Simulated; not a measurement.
# TiGe2 (101): surface energy and levels, part 3 of 3

This session takes TiGe2 and sets out to cut the (101) surface, relax it and get its surface energy and levels.

DFT PBEsol, scalar-relativistic, plane waves, PAW. The steps go on from the part before.

### Step 5. Relaxing the (101) slab

input.yaml

```yaml
crystal:
  lattice:
    - [4.9400262461, 0.0, 0.0]
    - [0.0, 8.732529976, 0.0]
    - [0.0, 0.0, 26.4741089862]
  atoms:
    - { symbol: Ge, position: [0.7493037273, 0.5, 0.2832956533] }
    - { symbol: Ge, position: [0.2493037273, 0.25, 0.2832956533] }
    - { symbol: Ge, position: [0.5060248448, 0.0, 0.3098771652] }
    - { symbol: Ge, position: [0.0060248448, 0.75, 0.3098771652] }
    - { symbol: Ti, position: [0.2553285722, 0.5, 0.3372691274] }
    - { symbol: Ti, position: [0.7553285722, 0.25, 0.3372691274] }
    - { symbol: Ge, position: [0.0046322995, 0.0, 0.3646610896] }
    - { symbol: Ge, position: [0.5046322995, 0.75, 0.3646610896] }
    - { symbol: Ge, position: [0.761353417, 0.5, 0.3912426015] }
    - { symbol: Ge, position: [0.261353417, 0.25, 0.3912426015] }
    - { symbol: Ti, position: [0.5106571443, 0.0, 0.4186345637] }
    - { symbol: Ti, position: [0.0106571443, 0.75, 0.4186345637] }
    - { symbol: Ge, position: [0.2599608717, 0.5, 0.4460265259] }
    - { symbol: Ge, position: [0.7599608717, 0.25, 0.4460265259] }
    - { symbol: Ge, position: [0.0166819892, 0.0, 0.4726080378] }
    - { symbol: Ge, position: [0.5166819892, 0.75, 0.4726080378] }
    - { symbol: Ti, position: [0.7659857165, 0.5, 0.5] }
    - { symbol: Ti, position: [0.2659857165, 0.25, 0.5] }
    - { symbol: Ge, position: [0.5152894439, 0.0, 0.5273919622] }
    - { symbol: Ge, position: [0.0152894439, 0.75, 0.5273919622] }
    - { symbol: Ge, position: [0.2720105613, 0.5, 0.5539734741] }
    - { symbol: Ge, position: [0.7720105613, 0.25, 0.5539734741] }
    - { symbol: Ti, position: [0.0213142887, 0.0, 0.5813654363] }
    - { symbol: Ti, position: [0.5213142887, 0.75, 0.5813654363] }
    - { symbol: Ge, position: [0.770618016, 0.5, 0.6087573985] }
    - { symbol: Ge, position: [0.270618016, 0.25, 0.6087573985] }
    - { symbol: Ge, position: [0.5273391335, 0.0, 0.6353389104] }
    - { symbol: Ge, position: [0.0273391335, 0.75, 0.6353389104] }
    - { symbol: Ti, position: [0.2766428609, 0.5, 0.6627308726] }
    - { symbol: Ti, position: [0.7766428609, 0.25, 0.6627308726] }
    - { symbol: Ge, position: [0.0259465882, 0.0, 0.6901228348] }
    - { symbol: Ge, position: [0.5259465882, 0.75, 0.6901228348] }
    - { symbol: Ge, position: [0.7826677057, 0.5, 0.7167043467] }
    - { symbol: Ge, position: [0.2826677057, 0.25, 0.7167043467] }
basis:
  ecutwfc: 420
kpoints:
  mp_grid: { grid: [7, 4, 1] }
hamiltonian:
  xc: pbesol
scf:
  occupations: { method: gaussian, width: 0.1 }
output:
  forces: true
  eigenvalues: true
  write_density: true
  write_potential: true
  elf: true
  volumetric_format: npy
relax:
  adjacent_minimum: "off"
  f_tol: 0.02
  max_steps: 60
efield:
  axis: 3
  dipole_correction: true
  ramp_width: 0.04
```

Command:

```bash
$ dft run input.yaml --threads 4 --pin off --max-ram 10240MiB --backend cpu --events-out ev --progress --plain --runs-dir out
```

Log:

```text
Warning: RAYON_NUM_THREADS=4 ignored (pool sized by the plan → 4); use --threads N
Engine: dft, x86_64-unknown-linux-gnu
Pseudopotentials: kind: paw
Pseudopotential: Ge, paw, valence charge 14, recommended cutoff 420 eV (normal), Ge.paw
Pseudopotential: Ti, paw, valence charge 12, recommended cutoff 420 eV (normal), Ti.paw
Functional definition: PBEsol
  exchange = pbesol_x
  correlation = pbesol_c
Crystal: 34 atoms, lattice volume = 1142.065 Å³
Basis set: ecut = 420 eV, 22369 PW (Γ), exchange–correlation on 72×120×360 points (8 copies of the dense FFT grid, shifted against one another)
Bands: 274, of which v1, the nominal top of the filled ones, is band 228 counted from 1 (227 counted from 0)
Symmetry: 2 space group operations
k-points: 12 of 28 (time reversal used)
Non-local potential: Ge, projectors of the file, l = 0: 2, l = 1: 2, l = 2: 3, l = 3: 1
Non-local potential: Ti, projectors of the file, l = 0: 3, l = 1: 2, l = 2: 3, l = 3: 1
PAW form: soft (Blöchl's): semilocal exchange-correlation on the pseudo side does not see the compensation charge
PAW frozen core: Ge, regenerated for the run's functional, and the local potential with it (the file was generated under x = pbe(κ = 0.804, μ = 0.2195149727645171), c = pbe(β = 0.06672455060314922))
PAW frozen core: Ti, regenerated for the run's functional, and the local potential with it (the file was generated under x = pbe(κ = 0.804, μ = 0.2195149727645171), c = pbe(β = 0.06672455060314922))
PAW one-centre angular grid: Ge, 590 points (default); XC on 64 Gauss nodes
PAW one-centre angular grid: Ti, 590 points (default); XC on 64 Gauss nodes
Initial density: superposition of atomic densities (neutral atoms: chi_scale 0, normalization atom), corrected by the library's trained network
Initial wavefunctions: pseudopotential atomic-orbital guess
Functional: x = pbesol(κ = 0.804, μ = 0.12345679012345678), c = pbesol(β = 0.046)
SCF iter   1: F=—  HF=-126830.042377 eV  |F-HF|=—  |Δ(HF+E_count)|=         —  Δρ=3.35e-3  dr2=3.28e-1  ethr=1.77e-3  p=0.000 e·Å  D=4.90e-13 V/Å  ΔV_dip=-0.00 eV  dr2_dipole=1.53e-12  V_vac-E_F(+/−)=4.82/4.82 eV  ⟨swp⟩=7.5  Hψ=13757  notcnv=0  defer=24
efield: sawtooth ramp at fractional position 0.9800 (placed from the atoms, in the widest stretch of the axis that holds none; the zero of the levels goes with the place), width 0.0400; the density the first Hamiltonian is built on has a dipole p = 0.000 e·Å; the dipole correction subtracts the counter field D = 4.90e-13 V/Å, which shifts the + side's vacuum level by -0.00 eV against the − side's; the planar-averaged density in the ramp window peaks in size at 3.3e-5 e/Å³
preconditioner: auto → LDOS  [metal: Δε(μ)=0.023 eV  Ē_g=19.108 eV  σ=0.100 eV  W_gap=0.13  n_scr=238 (ndim 8)  ℏωp=21.3 eV  f_vac=0.477  D(μ)=18.06/eV (n_scr^D=100)  β→1.0]
SCF iter   2: F=—  HF=-126830.036038 eV  |F-HF|=—  |Δ(HF+E_count)|=   6.34e-3  Δρ=2.14e-3  dr2=5.34e-2  ethr=7.20e-5  p=0.000 e·Å  D=1.76e-5 V/Å  ΔV_dip=-0.00 eV  dr2_dipole=1.52e-8  V_vac-E_F(+/−)=4.54/4.54 eV  ⟨swp⟩=2.0  Hψ=6374  notcnv=0  defer=416
SCF iter   3: F=—  HF=-126830.016943 eV  |F-HF|=—  |Δ(HF+E_count)|=   1.91e-2  Δρ=5.49e-4  dr2=4.87e-3  ethr=1.17e-5  p=-0.000 e·Å  D=-9.36e-7 V/Å  ΔV_dip=0.00 eV  dr2_dipole=7.01e-8  V_vac-E_F(+/−)=4.55/4.55 eV  ⟨swp⟩=3.0  Hψ=6033  notcnv=0  defer=416
SCF iter   4: F=—  HF=-126830.014859 eV  |F-HF|=—  |Δ(HF+E_count)|=   2.08e-3  Δρ=1.39e-4  dr2=3.67e-4  ethr=1.07e-6  p=0.000 e·Å  D=5.46e-7 V/Å  ΔV_dip=-0.00 eV  dr2_dipole=1.19e-9  V_vac-E_F(+/−)=4.53/4.53 eV  ⟨swp⟩=3.0  Hψ=5776  notcnv=0  defer=414
SCF iter   5: F=—  HF=-126830.014847 eV  |F-HF|=—  |Δ(HF+E_count)|=   1.16e-5  Δρ=4.21e-5  dr2=2.64e-5  ethr=8.04e-8  p=0.000 e·Å  D=4.82e-7 V/Å  ΔV_dip=-0.00 eV  dr2_dipole=2.78e-10  V_vac-E_F(+/−)=4.53/4.53 eV  ⟨swp⟩=2.5  Hψ=5548  notcnv=0  defer=414
SCF iter   6: F=-126830.014865 eV  HF=-126830.014864 eV  |F-HF|=2.52e-7  |Δ(HF+E_count)|=   1.74e-5  Δρ=1.44e-5  dr2=3.83e-6  ethr=2.19e-9  p=0.000 e·Å  D=1.05e-7 V/Å  ΔV_dip=-0.00 eV  dr2_dipole=5.98e-12  V_vac-E_F(+/−)=4.52/4.52 eV  ⟨swp⟩=23.2  Hψ=36638  notcnv=0
SCF 1 converged in 6 iterations: F = -126830.014865 eV  dr2 = 3.83e-6
relax step   1: F+E_penalty+E_count = -126830.01486466 eV  Δ(F+E_penalty+E_count) = +0.000e0 eV  max|allowed force component| = 6.012e-1 eV/Å  Δτ_max = 0.0000 Å  (6 SCF iters, dr2 threshold 1.00e-5 eV, accepted)
[... 12 lines left out ...]
relax step   2: F+E_penalty+E_count = -126830.48952472 eV  Δ(F+E_penalty+E_count) = -4.747e-1 eV  max|allowed force component| = 2.442e-1 eV/Å  Δτ_max = 0.1916 Å  (6 SCF iters, dr2 threshold 2.26e-5 eV, accepted)
[... 18 lines left out ...]
relax step   4: F+E_penalty+E_count = -126830.83008726 eV  Δ(F+E_penalty+E_count) = -8.268e-2 eV  max|allowed force component| = 1.114e-1 eV/Å  Δτ_max = 0.1521 Å  (5 SCF iters, dr2 threshold 2.36e-5 eV, accepted)
[... 20 lines left out ...]
relax step   6: F+E_penalty+E_count = -126830.84816831 eV  Δ(F+E_penalty+E_count) = -2.089e-3 eV  max|allowed force component| = 3.832e-2 eV/Å  Δτ_max = 0.0171 Å  (7 SCF iters, accepted)
[... 9 lines left out ...]
relax step   7: F+E_penalty+E_count = -126830.84920037 eV  Δ(F+E_penalty+E_count) = -1.032e-3 eV  max|allowed force component| = 6.299e-3 eV/Å  Δτ_max = 0.0082 Å  (6 SCF iters, accepted)
WARN: The output density's exchange-correlation potential varies sharply where the density is thin. Do not read a vacuum level from v_tot or v_xc, or from such a field of the output density. On a cell that repeats whose density bears no net charge and no dipole along the vacuum's axis use v_es (v_loc + v_h of the components); under efield.dipole_correction with no amplitude use v_es + v_field, which holds any external_charges[].barrier, or the levels of the report's work_function block, which leave it out; under a non-zero efield.amplitude the vacuum is tilted and has no level; on a cell that repeats and bears such a dipole with no correction it is tilted too, and efield.dipole_correction with no amplitude gives each side of its ramp a level where efield: is served; in a cell that repeats whose density bears a net charge (total_charge, or a fill off its count) it is curved and has none; of a slab under crystal.periodic whose density bears no net charge use v_es, which has a level on each side, short of where the two are joined; of another it falls or rises all the way out and has none; of a slab beside external_charges read slab_vacuum_level instead, which it has where they leave it neutral. The grid or the basis barely resolves most such structure, and the values can differ between equally converged runs; as a rule a tighter scf.convergence.dr2_threshold does not remove it. Where the density itself ripples (under the LDA too) a higher basis.ecutwfc lessens it. The files hold the spikes' plane waves up to the density's cutoff. Files: v_tot_of_output_density and the like, and their columns of v_z.tsv (output.write_potential); v_xc_of_output_density and the like, and their columns of v_comp_z.tsv (output.write_potential_components). Measured: with its Gaussian average of σ = 0.25 Å subtracted twice, the exchange-correlation potential is over 0.1 eV at 16 of the grid points where the equally averaged density (valence and model cores) is under 1e-3 e/Å³, and 0.182 eV at the most among them, at an averaged density of 7.7e-9 e/Å³. See output.write_potential in the manual, Limitations
SCF converged after 6 iterations
Free energy (F): -126830.849200 eV
Harris-Foulkes:  -126830.849200 eV  (|F-HF|=9.40e-9)
Internal energy: -126830.746294 eV  (E = F + TS)
E sigma→0 (E₀):  -126830.797747 eV
Entropy (-TS):   -0.102906 eV (-3.027 meV/atom)
Fermi energy:    4.271094 eV
Dipole field:    D = -0.000000 V/Å  (p = -0.000001 e·Å, saw-weighted, corrected)
Work function:   Φ+ = 4.3397 eV   Φ− = 4.3397 eV
Levels:          The Fermi level and band energies are counted from a zero that moves with the ramp; work functions are not
--- Per-component energies (eV) ---
  E_band       = -7654.215843
  E_kinetic    = 5429.803704
  E_local      = -616956.175208  (includes V_loc(G=0)·N_el)
  E_nonlocal   = 10157.890033
  E_hartree    = 302844.805665
  E_xc         = -2790.069270
  E_vxc        = -2798.966459  (∫ρ·V_xc dr)
  E_paw        = -57699.393785  (= ΣΔE_a)
  E_vpaw       = -9176.415101  (= ΣTr[D̂ρ^β])
  E_aug_tail   = 0.007994  (compensation charges beyond the density's cutoff)
  E_efield     = 0.000000  (sawtooth field / dipole correction)
  E_vefield    = 0.000000  (∫n·V_field dr)
  E_ewald      = 232158.960259
  E_core_change = 23.424313  (= ΣΔE_core)
  E_smearing   = -0.102906  (= −TS)
  E_closure    = 0.000000  (closes the sum)
  Σ components = -126830.849200   (vs F -126830.849200, Δ=0.00e0)
--- Forces (eV/Å), atoms counted from 1 ---
  atom   1  Ge    -0.00239877    -0.00301946     0.00045344
  atom   2  Ge    -0.00239877     0.00301946     0.00045344
  atom   3  Ge    -0.00065586    -0.00002021    -0.00094144
  atom   4  Ge    -0.00065586     0.00002021    -0.00094144
  atom   5  Ti     0.00520478     0.00005763     0.00178812
  atom   6  Ti     0.00520478    -0.00005763     0.00178812
  atom   7  Ge     0.00130210    -0.00428277    -0.00146544
  atom   8  Ge     0.00130210     0.00428277    -0.00146544
  atom   9  Ge    -0.00314955     0.00259583     0.00128062
  atom  10  Ge    -0.00314955    -0.00259583     0.00128062
  atom  11  Ti     0.00027267    -0.00577540     0.00122915
  atom  12  Ti     0.00027267     0.00577540     0.00122915
  atom  13  Ge     0.00079049     0.00629656     0.00535001
  atom  14  Ge     0.00079049    -0.00629656     0.00535001
  atom  15  Ge    -0.00083076    -0.00049146    -0.00101454
  atom  16  Ge    -0.00083076     0.00049146    -0.00101454
  atom  17  Ti    -0.00000353     0.00505485    -0.00000172
  atom  18  Ti    -0.00000353    -0.00505485    -0.00000172
  atom  19  Ge     0.00083320    -0.00049175     0.00101595
  atom  20  Ge     0.00083320     0.00049175     0.00101595
  atom  21  Ge    -0.00079059     0.00629923    -0.00534693
  atom  22  Ge    -0.00079059    -0.00629923    -0.00534693
  atom  23  Ti    -0.00027374    -0.00577385    -0.00122441
  atom  24  Ti    -0.00027374     0.00577385    -0.00122441
  atom  25  Ge     0.00315051     0.00259845    -0.00128292
  atom  26  Ge     0.00315051    -0.00259845    -0.00128292
  atom  27  Ge    -0.00130104    -0.00428102     0.00146482
  atom  28  Ge    -0.00130104     0.00428102     0.00146482
  atom  29  Ti    -0.00520446     0.00005596    -0.00178946
  atom  30  Ti    -0.00520446    -0.00005596    -0.00178946
  atom  31  Ge     0.00065636    -0.00001878     0.00093938
  atom  32  Ge     0.00065636     0.00001878     0.00093938
  atom  33  Ge     0.00239824    -0.00301847    -0.00045437
  atom  34  Ge     0.00239824     0.00301847    -0.00045437
  max |Σ_I F_I| component: 5.82e-7 eV/Å
--- Band table (eV; the first three rows and the last of 12) ---
[... 4 lines left out ...]
--- Relaxed structure (7 steps of the walk, 7 accepted, 0 SCFs on fresh bases) ---
  F+E_penalty+E_count = -126830.84920037 eV   max|allowed force component| = 6.299e-3 eV/Å
  atoms:
    - { symbol: Ge, position: [0.728322535810772, 0.5287049603296756, 0.2958145941782817] }
    - { symbol: Ge, position: [0.22832253581077197, 0.22129503967032457, 0.2958145941782817] }
    - { symbol: Ge, position: [0.557899259189865, -0.017081032003104693, 0.3029356357823209] }
    - { symbol: Ge, position: [0.057899259189864966, 0.7670810320031046, 0.3029356357823209] }
    - { symbol: Ti, position: [0.24642031645667842, 0.49832397362175324, 0.3389372041380011] }
    - { symbol: Ti, position: [0.7464203164566786, 0.2516760263782469, 0.3389372041380011] }
    - { symbol: Ge, position: [0.0059312244743970535, 0.00022764988890177656, 0.3634380662292971] }
    - { symbol: Ge, position: [0.505931224474397, 0.7497723501110982, 0.3634380662292971] }
    - { symbol: Ge, position: [0.7609747503688934, 0.49918214656803483, 0.3935155640514014] }
    - { symbol: Ge, position: [0.2609747503688932, 0.2508178534319652, 0.3935155640514014] }
    - { symbol: Ti, position: [0.5118489518037208, -0.0014251227651609659, 0.4169833102553801] }
    - { symbol: Ti, position: [0.011848951803720913, 0.7514251227651608, 0.4169833102553801] }
    - { symbol: Ge, position: [0.2631869790339719, 0.5030107306319791, 0.44590131626097995] }
    - { symbol: Ge, position: [0.763186979033972, 0.24698926936802096, 0.44590131626097995] }
    - { symbol: Ge, position: [0.018330004227819607, -0.0014812423805805363, 0.47239066447448996] }
    - { symbol: Ge, position: [0.5183300042278197, 0.7514812423805806, 0.47239066447448996] }
    - { symbol: Ti, position: [0.7659857806963778, 0.499900767245364, 0.500000011419226] }
    - { symbol: Ti, position: [0.26598578069637774, 0.2500992327546361, 0.500000011419226] }
    - { symbol: Ge, position: [0.5136414233618635, -0.0014812305305303493, 0.5276093102518015] }
    - { symbol: Ge, position: [0.01364142336186351, 0.7514812305305303, 0.5276093102518015] }
    - { symbol: Ge, position: [0.26878449514165226, 0.5030107049531273, 0.5540986746448678] }
    - { symbol: Ge, position: [0.7687844951416524, 0.24698929504687286, 0.5540986746448678] }
    - { symbol: Ti, position: [0.020122560887922834, -0.001425113553492235, 0.5830166419768891] }
    - { symbol: Ti, position: [0.5201225608879229, 0.7514251135534921, 0.5830166419768891] }
    - { symbol: Ge, position: [0.7709966056034414, 0.499182114915917, 0.6064844722969017] }
    - { symbol: Ge, position: [0.27099660560344135, 0.250817885084083, 0.6064844722969017] }
    - { symbol: Ge, position: [0.526040198609918, 0.00022762564893455707, 0.6365619041221305] }
    - { symbol: Ge, position: [0.02604019860991806, 0.7497723743510656, 0.6365619041221305] }
    - { symbol: Ti, position: [0.28555108962212106, 0.4983240347634157, 0.6610628264274576] }
    - { symbol: Ti, position: [0.7855510896221211, 0.2516759652365843, 0.6610628264274576] }
    - { symbol: Ge, position: [-0.025927898450462786, -0.01708112123611279, 0.6970643646158107] }
    - { symbol: Ge, position: [0.47407210154953716, 0.7670811212361129, 0.6970643646158107] }
    - { symbol: Ge, position: [0.803648903861048, 0.5287049256481603, 0.7041854388747633] }
    - { symbol: Ge, position: [0.30364890386104815, 0.2212950743518397, 0.7041854388747633] }
```

Run time: 5.2 min. Hardware: 4 threads of AMD EPYC 9R45 (Zen 5), shared host; peak memory 6.8 GiB.

The steps of the relaxation:

```
step  E - E(step 1) (eV/cell)  largest force component (eV/Å)
   1                   0.0000                          0.6012
   2                  -0.4747                          0.2442
   3                  -0.7325                          0.3784
   4                  -0.8152                          0.1114
   5                  -0.8312                          0.0361
   6                  -0.8333                          0.0383
   7                  -0.8343                          0.0063
```

Step 1 is the start.

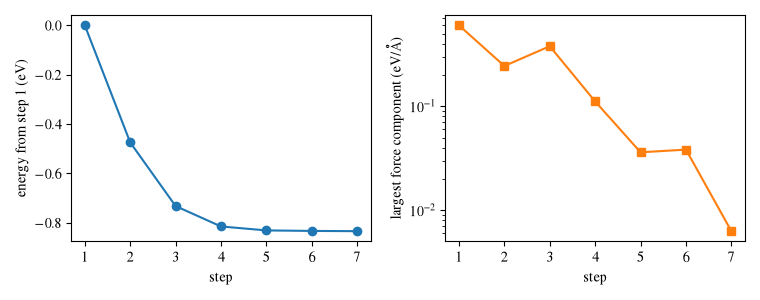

Energy and largest force along the relaxation.

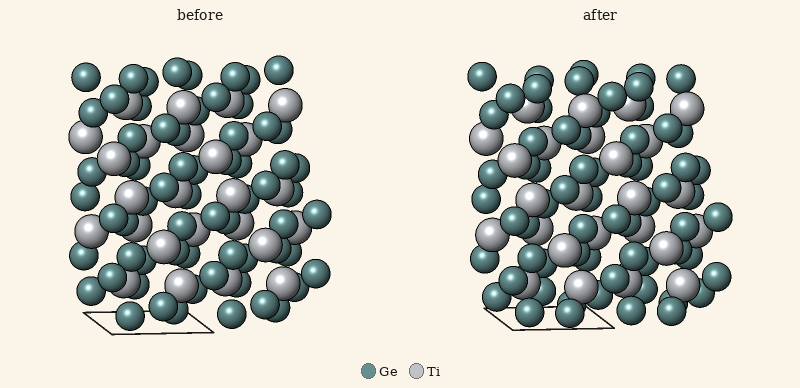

Before and after, at one scale.

This gives work function 4.34 eV.

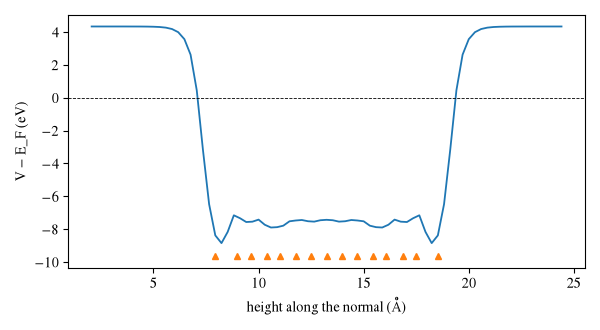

Plane-averaged electrostatic potential energy of an electron across the slab, counted from the Fermi level; triangles mark the atomic planes. The flat parts are the vacuum levels.

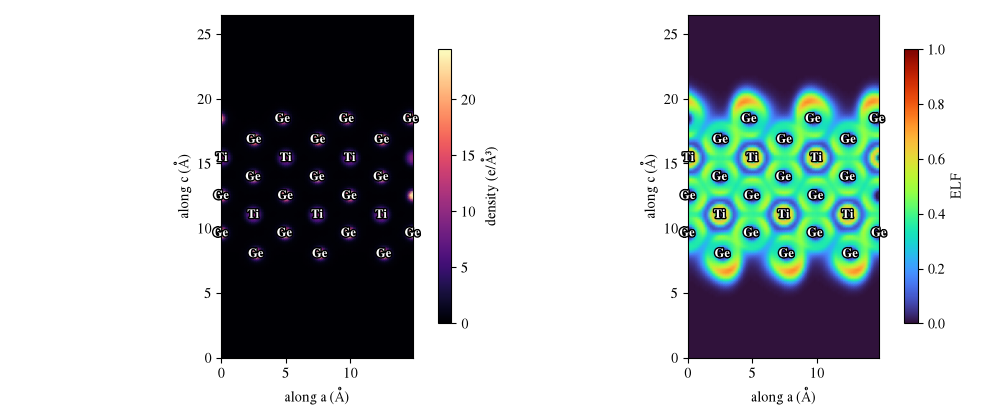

Density (left) and ELF (right) in a lattice plane of the grid's cell (edges 4.94 and 26.47 Å, at 0.000 of the third edge), which holds Ge and Ti. Only atoms in the plane are labelled; the density scale stops at 24.48 e/Å³. Both are smooth fields of the valence electrons: close to the nuclei they are not physical.

The highest ELF values outside the cores: 0.76 beside Ge, off the lines to its neighbours, 1.4 Å from Ge; 0.61 on the Ge–Ge line, 1.3 Å from Ge; 0.58 on the Ge–Ti line, 1.2 Å from Ge.

### Step 6. Surface energy and levels of (101)

|  | as cut | relaxed |
| --- | --- | --- |
| work function | 4.52 eV | 4.34 eV |
| dipole along +c (e·Å/cell) | 0.000 | 0.000 |

How the layers moved (bottom to top):

```csv
plane,atoms,"spacing to the next, as cut (Å)",relaxed (Å),change (%),rumpling (Å)
1,Ge2,0.704,0.189,-73.2,0.000
2,Ge2,0.725,0.953,+31.4,0.000
3,Ti2,0.725,0.649,-10.6,0.000
4,Ge2,0.704,0.796,+13.2,0.000
5,Ge2,0.725,0.621,-14.3,0.000
6,Ti2,0.725,0.766,+5.6,0.000
7,Ge2,0.704,0.701,-0.3,0.000
8,Ge2,0.725,0.731,+0.8,0.000
9,Ti2,0.725,0.731,+0.8,0.000
10,Ge2,0.704,0.701,-0.3,0.000
11,Ge2,0.725,0.766,+5.6,0.000
12,Ti2,0.725,0.621,-14.3,0.000
13,Ge2,0.704,0.796,+13.2,0.000
14,Ge2,0.725,0.649,-10.6,0.000
15,Ti2,0.725,0.953,+31.4,0.000
16,Ge2,0.704,0.189,-73.2,0.000
17,Ge2,,,,0.000
```

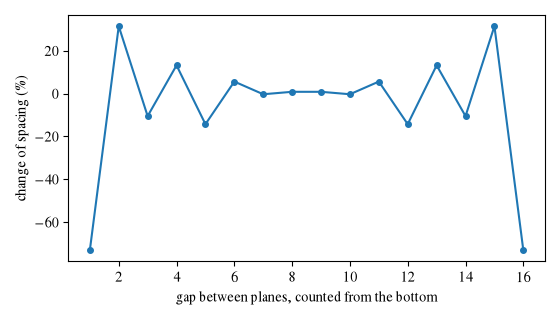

Change of each interlayer spacing on relaxation.

### Step 7. Summary of results

What follows sums up all 3 parts.

```
                                quantity               value
          slab (101), cut with Ge on top  not stoichiometric
work function, (101), cut with Ge on top             4.34 eV
```

What this shows: The outermost spacing at the top of (101) contracts by 73.2 %, and relaxation gains 0.154 J/m² a face. The slab's composition (Ti5Ge12) differs from the bulk's, so its surface energy depends on the chemical potentials and is not given.
